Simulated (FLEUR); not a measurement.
# A series of single points on Ag

System: Ag (P6₃/mmc, 2 atoms in the cell).
Method: Kohn-Sham DFT of a periodic cell, LDA, all-electron, no spin polarisation (FLEUR MaX-R8.1 (later development tree)).

The 5 runs differ only in the geometry, by an even scaling of the cell at fixed fractional positions. The structure derives from an entry of the Crystallography Open Database.

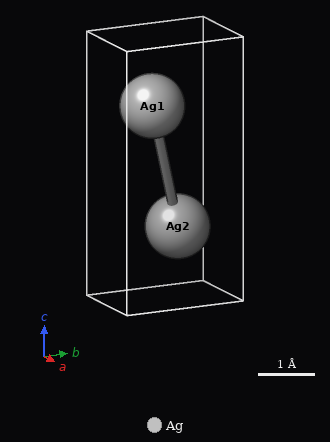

Figure 1. The structure of run 3 (ball-and-stick view of the cell of the calculation, seen slightly off an axis; atoms are numbered from 1 in the order of the input). An atom can appear more than once, as a periodic image.

## Input of run 3
```
<?xml version="1.0" encoding="UTF-8" standalone="no"?>
<fleurInput fleurInputVersion="0.39">
   <comment>
      Ag                                                                                                  
   </comment>
   <calculationSetup>
      <cutoffs Kmax="4.1" Gmax="12.7" GmaxXC="12.7" numbands="0"/>
      <scfLoop itmax="60" minDistance="0.00001" maxIterBroyd="15" imix="Anderson" alpha="0.05" precondParam="0.0" spinf="2.0" sdNocoIR="T"/>
      <coreElectrons ctail="T" frcor="F" kcrel="0" coretail_lmax="0"/>
      <xcFunctional name="vwn" relativisticCorrections="F"/>
      <magnetism jspins="1"/>
      <soc l_soc="F" theta="0.0" phi="0.0" spav="F"/>
      <expertModes spex="0" secvar="F"/>
      <geometryOptimization l_f="F" forcealpha="1.0" forcemix="BFGS" epsdisp="0.00001" epsforce="0.00001"/>
      <ldaU l_linMix="F" mixParam="0.05" spinf="1.0"/>
   </calculationSetup>
   <cell>
      <bzIntegration valenceElectrons="38.0" mode="hist" fermiSmearingEnergy="0.00183747">
         <kPointListSelection listName="default-1"/>
         <!-- k-points included here -->
         <xi:include xmlns:xi="http://www.w3.org/2001/XInclude" href="kpts.xml"> </xi:include>
      </bzIntegration>
      <!-- symmetry operations included here -->
      <xi:include xmlns:xi="http://www.w3.org/2001/XInclude" href="sym.xml"> </xi:include>
      <bulkLattice scale="1.0000000000">
         <bravaisMatrix>
            <row-1>    5.5368975450780002     0.0000000000000000     0.0000000000000000</row-1>
            <row-2>   -2.7684487725390001     4.7950939322111532     0.0000000000000000</row-2>
            <row-3>    0.0000000000000000     0.0000000000000000     9.0517881368340003</row-3>
         </bravaisMatrix>
      </bulkLattice>
   </cell>
   <atomSpecies>
      <species name="Silver (Ag)" element="Ag" atomicNumber="47">
         <mtSphere radius="2.49" gridPoints="847" logIncrement="0.015"/>
         <atomicCutoffs lmax="10" lnonsphr="10"/>
         <electronConfig flipSpins="F">
            <coreConfig>(1s1/2) (2s1/2) (2p1/2) (2p3/2) (3s1/2) (3p1/2) (3p3/2) (3d3/2) (3d5/2)</coreConfig>
            <valenceConfig>(4s1/2) (4p1/2) (4p3/2) (5s1/2) (4d3/2) (4d5/2)</valenceConfig>
            <stateOccupation state="(5s1/2)" spinUp="0.500000" spinDown="0.500000"/>
         </electronConfig>
         <energyParameters s="5" p="5" d="4" f="4"/>
         <lo type="SCLO" l="0" n="4" eDeriv="0"/>
         <lo type="SCLO" l="1" n="4" eDeriv="0"/>
         <lo type="SCLO" l="1" n="4" eDeriv="1"/>
         <lo type="SCLO" l="2" n="4" eDeriv="2"/>
         <lo type="SCLO" l="3" n="4" eDeriv="2"/>
      </species>
   </atomSpecies>
   <atomGroups>
      <atomGroup species="Silver (Ag)">
         <relPos label="                   1">-1.000/3.000 1.000/3.000 -1.000/4.000</relPos>
         <relPos label="                   2">1.000/3.000 -1.000/3.000 1.000/4.000</relPos>
         <force calculate="T" relaxXYZ="TTT"/>
      </atomGroup>
   </atomGroups>
   <output dos="F" band="F" slice="F">
      <checks vchk="F" cdinf="F"/>
      <bandDOS minEnergy="-.5*Htr" maxEnergy="0.5*Htr" sigma="0.015" storeEVData="T"/>
      <vacuumDOS vacdos="F" integ="F" star="F" nstars="0" locx1="0.0" locy1="0.0" locx2="0.0" locy2="0.0" nstm="0" tworkf="0.0"/>
      <unfoldingBand unfoldBand="F" supercellX="1" supercellY="1" supercellZ="1"/>
      <plotting iplot="0" polar="F">
         <plot TwoD="T" vec1="  1.0  0.0  0.0" vec2="  0.0  1.0  0.0" vec3="  0.0  0.0  1.0" zero="  0.0  0.0  0.0" file="plot"/>
      </plotting>
      <chargeDensitySlicing numkpt="0" minEigenval="0.0" maxEigenval="0.0" nnne="0" pallst="F"/>
      <specialOutput eonly="F"/>
      <moessbauerParams electricFieldGradient="T" isomerShift="T" coreHyperfine="T" valenceHyperfine="T"/>
      <magneticCircularDichroism mcd="F" energyLo="-10.0" energyUp="0.0"/>
   </output>
  <!-- We include the file relax.xml here to enable relaxations (see documentation) -->
  <xi:include xmlns:xi="http://www.w3.org/2001/XInclude" href="relax.xml"> <xi:fallback/> </xi:include>
</fleurInput>
```

Command:
```bash
inpgen -f crystal.txt -profile fastHighL; fleur_MPI
```

Lattice vectors (Å) and fractional positions of run 3:
```
   2.930000    0.000000    0.000000
  -1.465000    2.537454    0.000000
   0.000000    0.000000    4.790000
Ag  0.666667  0.333333  0.750000
Ag  0.333333  0.666667  0.250000
```

Run 2 has the same physical settings and fractional positions; its lattice vectors (Å) are:
```
   2.890401    0.000000    0.000000
  -1.445200    2.503160    0.000000
   0.000000    0.000000    4.725262
```

## Results, with one run withheld

| run | volume per atom (Å³) | free energy per atom, from the lowest run given (meV) |
| --- | --- | --- |
| 1 | 16.738 | 0.00 |
| 2 | 17.094 | ? |
| 3 | 17.806 | 53.27 |
| 4 | 18.518 | 106.02 |
| 5 | 18.875 | 136.20 |

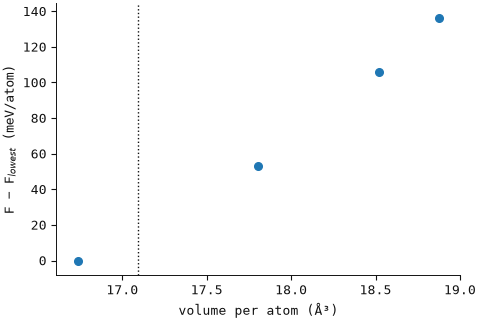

Figure 2. Free energy per atom of the runs given; the dotted line marks run 2.

What should run 2 give?

A quadratic polynomial in V^(−2/3) (the Birch–Murnaghan form), fitted to the 4 runs given, misses them by at most 0.14 meV per atom. With x = V^(−2/3) − 0.14585 Å⁻², it reads F = 63.226 − 12737 x + 5.263e+05 x² (meV per atom). At run 2 it gives 13.86 meV per atom, and the run itself gives 13.56. The fit has no minimum inside this range.

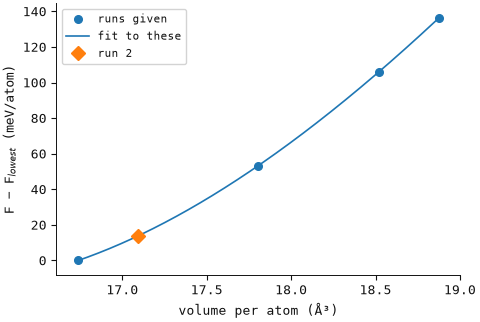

Figure 3. The fit and the withheld run.

## Output (run 2)
```
Welcome to FLEUR        (www.flapw.de)
      MaX-Release 8.1          (www.max-centre.eu)

 ========== k-point set info ==========
 Selected k-point list: default-1
 k-point list type: mesh
 10 x 10 x 6
 Number of k points: 56

 ------------Calculation Setup---------------------------
 Number of MPI-tasks      :            1
 Number of PE/node        :            1
 Number of OMP-threads    :            1
 Most efficient MPI parallelization for:
           1           2           4           7           8          14          28          56
 Additional eigenvalue parallelization possible
 Number of basis functions:          357
 Approximate size of matrices (H+S) per k-point:         0.002 GB
 --------------------------------------------------------

 Iteration:     1   Distance:      12.00431089 me/bohr^3

 Iteration:     2   Distance:      10.15966135 me/bohr^3

 Iteration:     3   Distance:       3.72103879 me/bohr^3

 Iteration:     4   Distance:       3.70541873 me/bohr^3

 Iteration:     5   Distance:       1.64694832 me/bohr^3

 Iteration:     6   Distance:       0.13253137 me/bohr^3

 Iteration:     7   Distance:       0.16122648 me/bohr^3

 Iteration:     8   Distance:       0.00300200 me/bohr^3

 Iteration:     9   Distance:       0.00285407 me/bohr^3

 Iteration:    10   Distance:       0.00034878 me/bohr^3

 Iteration:    11   Distance:       0.00013705 me/bohr^3

 Iteration:    12   Distance:       0.00000812 me/bohr^3

 ********************************************************************
 Run finished successfully
 Stop message:
   all done
 ********************************************************************
```

Time and hardware: 5 timed runs behind this (LDA equation of state; inputs of 2 atoms) took 38 to 49 s of wall time each (median 41 s), on one thread of Intel Xeon at 2.7 GHz. The hosts were shared with other jobs.
